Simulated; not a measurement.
# BaS (Fm-3m): spin-orbit coupling beyond the local functionals

How far does spin-orbit coupling move the gap of BaS (Fm-3m)?

Main program and level: unnamed code; density functionals with and without spin-orbit coupling, plane waves, PAW.

### Step 1. Set-up

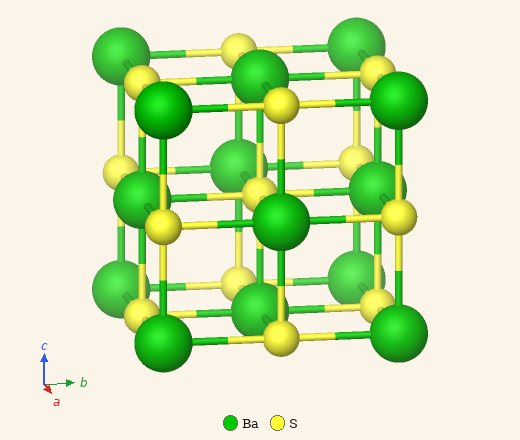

The cell as given, slightly off an axis (barium green, sulfur yellow). This picture shows the conventional cell, with its axes. Some periodic images of atoms are drawn too.

The cell and positions come from the Crystallography Open Database and are kept as given unless a step says otherwise. Spin-orbit coupling is left out unless a step names it.

### Step 2. HSE06, 4×4×4 mesh

This step: DFT, HSE06, plane waves, PAW; PAW set soft_1.

input.yaml reads:

```yaml
crystal:
  lattice:
    - [0.0, 3.19375, 3.19375]
    - [3.19375, 0.0, 3.19375]
    - [3.19375, 3.19375, 0.0]
  atoms:
    - { symbol: Ba, position: [0.0, 0.0, 0.0] }
    - { symbol: S, position: [0.5, 0.5, 0.5] }
kpoints:
  mp_grid: { grid: [4, 4, 4] }
  band_path:
    path:
      - [0.0, 0.0, 0.0]
      - [0.5, 0.0, 0.5]
      - [0.625, 0.25, 0.625]
      - [0.375, 0.375, 0.75]
      - [0.5, 0.5, 0.5]
      - [0.5, 0.25, 0.75]
    npoints: 1
hamiltonian:
  xc: hse06
  pseudopotentials: { kind: paw, paw: { folder: soft_1 } }
scf:
  occupations: { method: fixed }
  n_extra_bands: 4
output:
  eigenvalues: true
```

The run is started by

```
> dft run input.yaml --threads 24 --pin off --max-ram 82944MiB --backend cuda --events-out ev --progress --plain --runs-dir out --devices 1 --max-vram 78GiB
```

Numbers of over 12 decimals in the logs are rounded to 6 here.

Output:

```text
scf.n_extra_bands = 4 over 8 filled bands (N_el = 16.0): the run solves 12 bands
GPUs: using 1 of 1 available (devices: 1).
Engine: dft, aarch64-unknown-linux-gnu
Pseudopotentials: kind: paw
Pseudopotential: Ba, paw, valence charge 10, recommended cutoff 420 eV (normal), soft_1/Ba.paw
Pseudopotential: S, paw, valence charge 6, recommended cutoff 420 eV (normal), soft_1/S.paw
Functional definition: HSE06
  parameter a = 0.25
  parameter omega = 0.11/bohr
  exchange = pbe_x - a*pbe_x_sr(omega) + a*exact_x_sr(omega)
  correlation = pbe_c
davidson cushion auto → on  (no smearing: the cushion is to keep the highest requested band from converging to the state above it; pin scf.eigensolver.cushion to override)
device memory: the entry about to start is reckoned to put 2.0 GiB on a device that reports 161.3 GiB free (of which the cap on the GPU budget leaves the run 78.0 GiB)
GPU FFT provider: cuFFT
GPU libraries: cuBLAS 13.8.1, cuFFT 12.4.0, cuSOLVER 12.3.2
GPU matrix products: emulated (plane waves: as basis.precision tells), large ones in fixed point in workspaces of 1.00 GiB
Crystal: 2 atoms, lattice volume = 65.153 Å³
Basis set: ecut = 420 eV, 1243 PW (Γ)
Bands: 12, of which v1, the nominal top of the filled ones, is band 8 counted from 1 (7 counted from 0)
Symmetry: 48 space group operations
Space group: Fm-3m (ITA 225), of the structure as read, at distance tolerance 4.0e-5 Å
k-points: 8 of 64
Non-local potential: Ba, projectors of the file, l = 0: 3, l = 1: 2, l = 2: 2, l = 3: 2
Non-local potential: S, projectors of the file, l = 0: 2, l = 1: 2, l = 2: 1
PAW form: soft (Blöchl's): semilocal exchange-correlation on the pseudo side does not see the compensation charge
PAW frozen core: Ba, regenerated for the run's functional, and the local potential with it (the file was generated under x = pbe(κ = 0.804, μ = 0.219515), c = pbe(β = 0.066725))
PAW frozen core: S, regenerated for the run's functional, and the local potential with it (the file was generated under x = pbe(κ = 0.804, μ = 0.219515), c = pbe(β = 0.066725))
PAW one-centre angular grid: Ba, 194 points (default); XC on 64 Gauss nodes
PAW one-centre angular grid: S, 110 points (default); XC on 64 Gauss nodes
Initial density: superposition of atomic densities (chi_scale 0.1, normalization cell, long waves kept (reshape's long-wave potential 0.00 eV rms))
Initial wavefunctions: pseudopotential atomic-orbital guess
GPU buffer pool allocated for 32768 grid points (all kernels)
GPU transforms: local potential and band sums: pruned to the plane-wave sphere, on 30×32×32
[...]
GPU buffer pool allocated for 32768 grid points (all kernels)
GPU transforms: local potential and band sums: pruned to the plane-wave sphere, on 30×32×32
Exchange kernel: α = 0.2500, screened, ω = 0.2079 Å⁻¹, Wigner–Seitz truncation, v(0) = 1039.2382 eV·Å³, q-mesh 4×4×4, nearest image of the exchange supercell L = 18.07 Å, pair-density grid 18×18×18, without the augmentation charges, whose exchange is taken in its separable form by FFT convolution over the k-point mesh (sized by the pseudopotential files, 25×25×25 at the most), smooth part of the exact exchange by density-matrix convolution in up to 1.57 GiB of GPU memory as planned if the GPU has room (build and FFT work areas not counted)
Frozen-core exchange: fock
SCF iter   1: F=—  HF=-6861.622576 eV  |F-HF|=—  |Δ(HF+E_count)|=         —  Δρ=2.62e-5  dr2=2.58e-7  ethr=1.79e-7  ⟨swp⟩=3.5  Hψ=263  notcnv=0
preconditioner: auto → none  [insulator: Δε(μ)=3.114 eV  Ē_g=13.583 eV  n_scr=14 (ndim 8)  ℏωp=17.2 eV  f_vac=0.000]
iter 2 solved again at ethr=7.19e-11 eV; its pass at ethr=1.31e-9 eV (dr2=1.15e-8 eV) is discarded
SCF iter   2: F=-6861.622576 eV  HF=-6861.622576 eV  |F-HF|=5.80e-10  |Δ(HF+E_count)|=   3.68e-8  Δρ=8.00e-6  dr2=2.16e-8  ethr=7.19e-11  ⟨swp⟩=2.6  Hψ=570  notcnv=0
SCF 3 converged in 2 iterations: F = -6861.622576 eV  dr2 = 2.16e-8
hybrid outer 2: dexx = +1.114e-7 eV, tail = 4.74e-8 eV, Δε = 7.57e-4 eV (about 7.08e-5 eV left of the loop's levels)
device memory: the entry about to start is reckoned to put 0.3 GiB on a device that reports 160.1 GiB free (of which the cap on the GPU budget leaves the run 78.0 GiB)
NSCF: frozen V_eff on 6 k-points
hybrid SCF converged: 2 outer / 7 inner (+5 warm-up), last move |dexx| = 1.11e-7 eV, tail = 4.74e-8 eV
Stability not checked: this state was not tested for a lower state beside it, because the functional holds exact exchange (a hybrid, or Hartree-Fock), whose exchange loop this test does not read (fock_operator; see scf.lower_state_search)
Free energy (F): -6861.622576 eV
Frozen-core exchange: fock
Harris-Foulkes:  -6861.622576 eV  (|F-HF|=5.80e-10)
Internal energy: -6861.622576 eV  (E = F + TS)
E sigma→0 (E₀):  -6861.622576 eV
Fermi energy:    5.157370 eV
--- Per-component energies (eV) ---
  E_band       = -71.225121
  E_kinetic    = 265.494451
  E_local      = -432.678912  (includes V_loc(G=0)·N_el)
  E_nonlocal   = 126.818693
  E_hartree    = 126.591910
  E_xc         = -231.109064
  E_vxc        = -170.854772  (∫ρ·V_xc dr)
  E_exx        = -30.371336  (= α·E_x^exact, valence–valence)
  E_paw        = -5835.889171  (= ΣΔE_a)
  E_vpaw       = -52.446123  (= ΣTr[D̂ρ^β])
  E_aug_tail   = -0.000002  (compensation charges beyond the density's cutoff)
  E_ewald      = -850.237565
  E_core_change = -0.241580  (= ΣΔE_core)
  E_smearing   = -0.000000  (= −TS)
  E_closure    = -0.000000  (closes the sum)
  Σ components = -6861.622576   (vs F -6861.622576, Δ=0.00e0)
--- Band table (eV; the first three rows and the last of 8) ---
  k-point 0: bands = [... 4 lower, -6.2088, 5.1574, 5.1574, 5.1574, 9.8273, 10.1669, 10.1669, 10.1669]
  k-point 1: bands = [... 4 lower, -5.1734, 4.0029, 4.5445, 4.5445, 10.3084, 11.0716, 11.0716, 11.6767]
  k-point 2: bands = [... 4 lower, -4.6506, 3.1636, 4.0696, 4.0696, 11.7266, 11.9505, 12.8077, 12.8077]
  k-point 7: bands = [... 4 lower, -5.3484, 4.0122, 4.6874, 4.6874, 10.5025, 10.5025, 12.7392, 13.2728]
```

Elapsed: 3.2 s, on 1 × NVIDIA GB200 (shared by 2 runs) with 24 threads of Arm Neoverse V2, shared host; peak memory 1.1 GiB; 10 s of CPU time.

Numbers from this step:

* gap: 3.114 eV
* valence top at: Γ
* conduction bottom at: X
* least direct gap: 3.243 eV
* exact-exchange fraction: 0.25

The gap is indirect, with the least direct gap 0.13 eV higher.

### Step 3. HSE06+SOC, 4×4×4 mesh

The many-body steps leave out spin-orbit coupling, so its effect is taken from a two-component run, with twice the bands.

This step: DFT, HSE06 with spin-orbit coupling, plane waves, PAW; PAW set soft_1.

input.yaml: that of step 2 with these lines changed.

```diff
@@ -21,6 +21,9 @@
   xc: hse06
-  pseudopotentials: { kind: paw, paw: { folder: soft_1 } }
+  pseudopotentials: { kind: paw_fr, paw: { folder: soft_1 } }
 scf:
   occupations: { method: fixed }
-  n_extra_bands: 4
+  n_extra_bands: 8
+magnetization:
+  noncollinear: true
+  spin_orbit: true
 output:
```

Output:

```text
[...]
GPUs: using 1 of 1 available (devices: 1).
[...]
non-collinear run that drives no moment, with spin-orbit: no starting moment large enough to seed its density (crystal.atoms[].spin), no starting occupations that ask for one, no magnetisation constraint and no magnetic field, so the semilocal B_xc is pinned to zero
[...]
Crystal: 2 atoms, lattice volume = 65.153 Å³
Basis set: ecut = 420 eV, 1243 PW (Γ)
Bands: 24, of which v1, the nominal top of the filled ones, is band 16 counted from 1 (15 counted from 0)
Symmetry: 48 space group operations + 48 with time reversal
[...]
k-points: 8 of 64
Projection manifold: j_resolved (fully-relativistic pseudo-atomic orbitals)
[...]
SCF iter   1: F=—  HF=-6860.846275 eV  |F-HF|=—  |Δ(HF+E_count)|=         —  Δρ=2.13e-2  dr2=4.73e-1  dr2_m=0.00e0 (ungated)  ethr=1.00e-1  |M|=0.00e0 ∫|m|=0.00e0 μB  |m|>n=0.0e0 m-floor=0.0e0 τ_xc=0.0e0  β_m=0.30  ⟨swp⟩=6.1  Hψ=725  notcnv=0
[...]
SCF iter   2: F=—  HF=-6860.776054 eV  |F-HF|=—  |Δ(HF+E_count)|=   7.02e-2  Δρ=1.27e-2  dr2=1.63e-1  dr2_m=0.00e0 (ungated)  ethr=2.96e-3  |M|=0.00e0 ∫|m|=0.00e0 μB  |m|>n=0.0e0 m-floor=0.0e0 τ_xc=0.0e0  β_m=0.48  ⟨swp⟩=5.9  Hψ=600  notcnv=0  defer=28
[...]
SCF iter   5: F=-6860.784112 eV  HF=-6860.784112 eV  |F-HF|=1.34e-7  |Δ(HF+E_count)|=   8.21e-4  Δρ=1.19e-4  dr2=7.22e-6  dr2_m=0.00e0 (ungated)  ethr=6.74e-6  |M|=0.00e0 ∫|m|=0.00e0 μB  |m|>n=0.0e0 m-floor=0.0e0 τ_xc=0.0e0  ⟨swp⟩=5.0  Hψ=626  notcnv=0  defer=2
SCF 1 stopped early in 5 iterations: F = -6860.784112 eV  dr2 = 7.22e-6
[...]
Projection manifold: j_resolved (fully-relativistic pseudo-atomic orbitals)
[...]
Frozen-core exchange: fock
SCF iter   1: F=—  HF=-6859.957605 eV  |F-HF|=—  |Δ(HF+E_count)|=         —  Δρ=2.67e-3  dr2=8.87e-3  dr2_m=0.00e0 (ungated)  ethr=4.51e-7  |M|=0.00e0 ∫|m|=0.00e0 μB  |m|>n=0.0e0 m-floor=0.0e0 τ_xc=0.0e0  β_m=0.30  ⟨swp⟩=9.8  Hψ=1269  notcnv=0
[...]
SCF iter   2: F=—  HF=-6859.954628 eV  |F-HF|=—  |Δ(HF+E_count)|=   2.98e-3  Δρ=1.33e-3  dr2=1.13e-3  dr2_m=0.00e0 (ungated)  ethr=4.51e-7  |M|=0.00e0 ∫|m|=0.00e0 μB  |m|>n=0.0e0 m-floor=0.0e0 τ_xc=0.0e0  β_m=0.65  ⟨swp⟩=6.4  Hψ=933  notcnv=0
[...]
SCF iter   5: F=-6859.957696 eV  HF=-6859.957696 eV  |F-HF|=6.03e-7  |Δ(HF+E_count)|=   3.31e-5  Δρ=3.34e-5  dr2=1.01e-6  dr2_m=0.00e0 (ungated)  ethr=3.08e-8  |M|=0.00e0 ∫|m|=0.00e0 μB  |m|>n=0.0e0 m-floor=0.0e0 τ_xc=0.0e0  ⟨swp⟩=5.5  Hψ=686  notcnv=0
SCF 2 stopped early in 5 iterations: F = -6859.957696 eV  dr2 = 1.01e-6
[...]
hybrid outer 1: dexx = +3.582e-3 eV, tail = 6.35e-6 eV
[...]
Projection manifold: j_resolved (fully-relativistic pseudo-atomic orbitals)
[...]
Frozen-core exchange: fock
SCF iter   1: F=—  HF=-6859.957718 eV  |F-HF|=—  |Δ(HF+E_count)|=         —  Δρ=2.14e-5  dr2=2.30e-7  dr2_m=0.00e0 (ungated)  ethr=1.98e-7  |M|=0.00e0 ∫|m|=0.00e0 μB  |m|>n=0.0e0 m-floor=0.0e0 τ_xc=0.0e0  β_m=0.30  ⟨swp⟩=3.6  Hψ=501  notcnv=0
[...]
SCF iter   2: F=-6859.957718 eV  HF=-6859.957718 eV  |F-HF|=8.29e-10  |Δ(HF+E_count)|=   2.91e-9  Δρ=1.06e-5  dr2=3.08e-8  dr2_m=0.00e0 (ungated)  ethr=1.09e-9  |M|=0.00e0 ∫|m|=0.00e0 μB  |m|>n=0.0e0 m-floor=0.0e0 τ_xc=0.0e0  ⟨swp⟩=5.2  Hψ=725  notcnv=0
SCF 3 converged in 2 iterations: F = -6859.957718 eV  dr2 = 3.08e-8
[...]
NSCF: frozen V_eff on 6 k-points
[...]
Magnetization: |M| = 0.0000 μB,  M = (+0.0000, +0.0000, +0.0000) μB
Absolute magnetization: 0.0000 μB (∫|m|)
  site 0: m = (+0.0000, +0.0000, +0.0000) μB, |m| = 0.0000 μB  (R = 1.32 Å)
  site 1: m = (+0.0000, +0.0000, +0.0000) μB, |m| = 0.0000 μB  (R = 1.32 Å)
Free energy (F): -6859.957718 eV
Frozen-core exchange: fock
[...]
Internal energy: -6859.957718 eV  (E = F + TS)
E sigma→0 (E₀):  -6859.957718 eV
Fermi energy:    5.208361 eV
[...]
--- Band table (eV; the first three rows and the last of 8) ---
  k-point 0: bands = [... 12 lower, 5.2084, 5.2084, 5.2084, 5.2084, 9.8262, 9.8262, 10.1488, 10.1488, ... 4 higher]
  k-point 1: bands = [... 12 lower, 4.5126, 4.5126, 4.5761, 4.5761, 10.3057, 10.3057, 11.0616, 11.0616, ... 4 higher]
  k-point 2: bands = [... 12 lower, 4.0473, 4.0473, 4.0890, 4.0890, 11.7130, 11.7130, 11.9505, 11.9505, ... 4 higher]
  k-point 7: bands = [... 12 lower, 4.6132, 4.6132, 4.7596, 4.7596, 10.4886, 10.4886, 10.5173, 10.5173, ... 4 higher]
```

The job ended after 5.5 s (1 × NVIDIA GB200 (shared by 2 runs) with 24 threads; peak memory 1.5 GiB; 30 s of CPU time).

Numbers from this step:

- gap: 3.063 eV
- valence top at: Γ
- conduction bottom at: X
- least direct gap: 3.152 eV
- exact-exchange fraction: 0.25

The gap stands −0.05 eV against HSE06.

### Step 4. Together

Times are wall times on 1 × NVIDIA GB200 (shared by 2 runs) with 24 threads of Arm Neoverse V2, shared host, good to a factor of about two.

```
level  gap (eV)  with coupling (eV)  change (eV)   time  with coupling
HSE06      3.11                3.06        −0.05  3.2 s          5.5 s
```

### Step 5. Results

| Property | Result |
| --- | --- |
| HSE06 | 3.11 eV |
| HSE06+SOC | 3.06 eV |

**Reading.** Spin-orbit coupling changes the gap by −0.05 eV and the least direct gap by −0.09 eV.

[Paths, hosts, dates, memory and timing lines, banners, echoed tables and standing remarks are left out of the program output.]

[Logs are printed without paths, hosts, clocks, repeated set-up lines and the standing remarks that a program may print on its own settings, such as how far it seeks lower states.]

[Runs of the session that timed out or met a known fault of the program may be left out.]

[Cells called generated may have been cut or substituted from an entry of the Crystallography Open Database or the Materials Project.]

[Hosts, paths, dates, database ids (printed as entryN), source tags and the programs' standing remarks are cut or masked in the printed files.]
